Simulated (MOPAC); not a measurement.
# RM1 run of C8H16 (trans-1,4-Dimethylcyclohexane)

Aim: the adiabatic ionisation energy of C8H16 (trans-1,4-Dimethylcyclohexane) at RM1, from 2 runs. 

The calculation is run with MOPAC 23.2.5.

15 further runs of the same task are left out: 15 set aside as unsound or not needed.

**Experimental background.**

CRC Handbook of Chemistry and Physics quotes, for the gas at 298.15 K: heat of formation -44.1 kcal/mol.

The runs below are set against these values where they give the same quantity.

### Step 1. Starting point

C8H16 has 24 atoms, charge 0, and is taken as a singlet. SMILES: `C[C@H]1CC[C@H](C)CC1`. All atoms were displaced at random from a relaxed shape. The run starts from this shape.

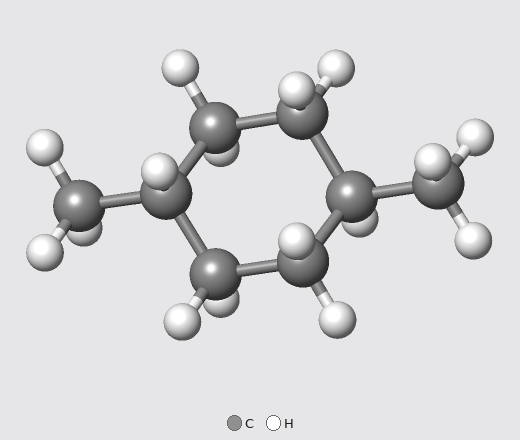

The structure, seen from a chosen angle (carbon grey, hydrogen white).

### Step 2. A structure relaxation at RM1

Input file mol.mop:

```
RM1 CYCLES=300 GRADIENTS MULLIK DISP EF GNORM=0.02 SINGLET AUX(PRECISION=9) THREADS=1
job C8H16

C      2.316916     1.012661    -1.468325
C      0.941811     0.499523    -1.036716
C      1.006401    -0.917491    -0.510813
C     -0.358041    -1.411483    -0.048740
C     -0.926650    -0.514196     1.040313
C     -2.301603    -1.008278     1.471439
C     -1.014656     0.933375     0.507379
C      0.361536     1.410893     0.054544
H      2.227474     2.011575    -1.872667
H      2.720034     0.357785    -2.241438
H      3.000686     1.009734    -0.656140
H      0.265113     0.508885    -1.890228
H      1.721636    -0.953147     0.336280
H      1.399570    -1.591104    -1.280588
H     -1.039159    -1.441249    -0.919364
H     -0.286123    -2.426294     0.330429
H     -0.275665    -0.534982     1.893948
H     -2.236130    -2.001585     1.870831
H     -2.988022    -1.012555     0.628472
H     -2.723404    -0.377700     2.276699
H     -1.704479     0.961147    -0.324728
H     -1.393219     1.571820     1.286601
H      1.049405     1.441591     0.918076
H      0.281415     2.443852    -0.331523
```

On the command line:

```sh
$ mopac mol.mop
```

mol.out, shortened:

```text
MOPAC v23.2.5
RM1 CALCULATION RESULTS
[...]
 *  GNORM      - EXIT WHEN GRADIENT NORM DROPS BELOW 0.020
[...]
           Empirical Formula: C8 H16  =    24 atoms
      MOLECULAR POINT GROUP   :   C2h
[...]
 CYCLE:     1 TIME:   0.008 TIME LEFT:  2.00D  GRAD.:   100.443 HEAT: -39.52939
[...]
 CYCLE:    57 TIME:   0.008 TIME LEFT:  2.00D  GRAD.:     0.019 HEAT: -44.21005
[...]
     SCF FIELD WAS ACHIEVED
[...]
                              SUM =        -44.21005 KCAL/MOL = FINAL HEAT OF FORMATION
          TOTAL ENERGY            =      -1231.66035 EV
          ELECTRONIC ENERGY       =      -6792.46320 EV
          CORE-CORE REPULSION     =       5560.80284 EV
          COSMO AREA              =        168.78 SQUARE ANGSTROMS
          COSMO VOLUME            =        173.24 CUBIC ANGSTROMS
          GRADIENT NORM           =          0.01873          =       0.00382 PER ATOM
          IONIZATION POTENTIAL    =         10.711329 EV
          HOMO LUMO ENERGIES (EV) =        -10.711  3.832
          NO. OF FILLED LEVELS    =         24
          MOLECULAR WEIGHT        =        112.2144         POINT GROUP:  C2h
[...]
                             CARTESIAN COORDINATES
   1    C        2.298352908     0.997506838    -1.467789061
   2    C        0.923539937     0.505716424    -1.030033891
   3    C        1.018123580    -0.925482920    -0.501961298
   4    C       -0.353037245    -1.418365137    -0.055532770
   5    C       -0.918601380    -0.506365246     1.032846402
   6    C       -2.293619585    -0.998208451     1.469942933
   7    C       -1.013009859     0.924806990     0.504723636
   8    C        0.358189766     1.417745947     0.058402922
   9    H        2.261751197     2.021770759    -1.866023544
  10    H        2.727449442     0.368064977    -2.260703465
  11    H        3.025876758     1.005643701    -0.643377585
  12    H        0.237409851     0.524465770    -1.916432267
  13    H        1.745472978    -0.987859538     0.334946843
[...]
              NET ATOMIC CHARGES AND DIPOLE CONTRIBUTIONS
  ATOM NO.   TYPE          CHARGE      No. of ELECS.   s-Pop       p-Pop
    1          C          -0.185374        4.1854     1.15867     3.02670
    2          C          -0.050916        4.0509     1.17578     2.87513
    3          C          -0.122596        4.1226     1.17097     2.95162
    4          C          -0.122620        4.1226     1.17098     2.95164
    5          C          -0.050876        4.0509     1.17578     2.87509
    6          C          -0.185382        4.1854     1.15868     3.02671
    7          C          -0.122606        4.1226     1.17097     2.95163
    8          C          -0.122593        4.1226     1.17097     2.95162
    9          H           0.057108        0.9429     0.94289
   10          H           0.057106        0.9429     0.94289
   11          H           0.058964        0.9410     0.94104
   12          H           0.068166        0.9318     0.93183
[...]
 DIPOLE           X         Y         Z       TOTAL
 POINT-CHG.     0.000     0.000     0.000     0.000
 HYBRID        -0.000    -0.000    -0.000     0.001
 SUM           -0.000    -0.000    -0.000     0.000
[...]
 * JOB ENDED NORMALLY *
[...]
```

It took 0.3 s on 1 thread of Arm Neoverse V1, shared host.

Steps, from the record of the run:

| step | energy from the first frame kept (eV) | largest force (eV/Å) |
| --- | --- | --- |
| 0 | 0.0000 | 1.5564 |
| 3 | -0.1761 | 0.5425 |
| 6 | -0.1886 | 0.5050 |
| 9 | -0.2007 | 0.1565 |
| 12 | -0.2022 | 0.0701 |
| 15 | -0.2025 | 0.0668 |
| 18 | -0.2027 | 0.0497 |
| 21 | -0.2027 | 0.0501 |
| 24 | -0.2028 | 0.0104 |
| 27 | -0.2029 | 0.0085 |
| 30 | -0.2029 | 0.0061 |
| 33 | -0.2029 | 0.0060 |
| 36 | -0.2030 | 0.0036 |
| 39 | -0.2030 | 0.0043 |
| 42 | -0.2030 | 0.0022 |
| 45 | -0.2030 | 0.0021 |
| 48 | -0.2030 | 0.0009 |
| 51 | -0.2030 | 0.0008 |
| 54 | -0.2030 | 0.0006 |
| 56 | -0.2030 | 0.0003 |

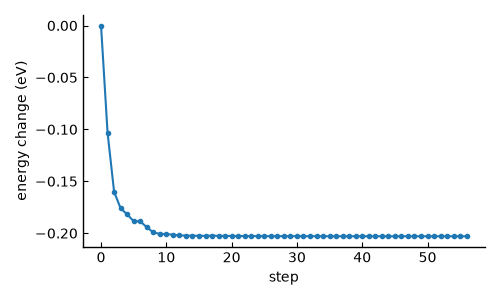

Energy along the run.

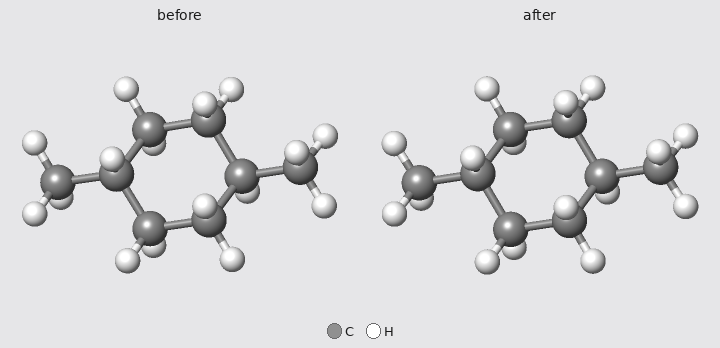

Before and after, at one scale.

After the run. Some bond lengths: C1–C2 1.524 Å, C2–C3 1.528 Å, C3–C4 1.524 Å, C4–C5 1.528 Å, C5–C6 1.524 Å, C5–C7 1.528 Å, C2–C8 1.528 Å, C7–C8 1.524 Å, C1–H9 1.100 Å, C1–H10 1.100 Å, C1–H11 1.100 Å, C2–H12 1.121 Å, C3–H13 1.111 Å, C3–H14 1.111 Å, C4–H15 1.111 Å, C4–H16 1.111 Å. Some angles: C1–C2–C3 110.2°, C1–C2–C8 110.2°, C3–C2–C8 109.6°, C2–C3–C4 110.4°, C3–C4–C5 110.4°, C4–C5–C6 110.2°, C4–C5–C7 109.6°, C6–C5–C7 110.2°, C5–C7–C8 110.4°, C2–C8–C7 110.4°.

(Part 1 of 2 ends here.)
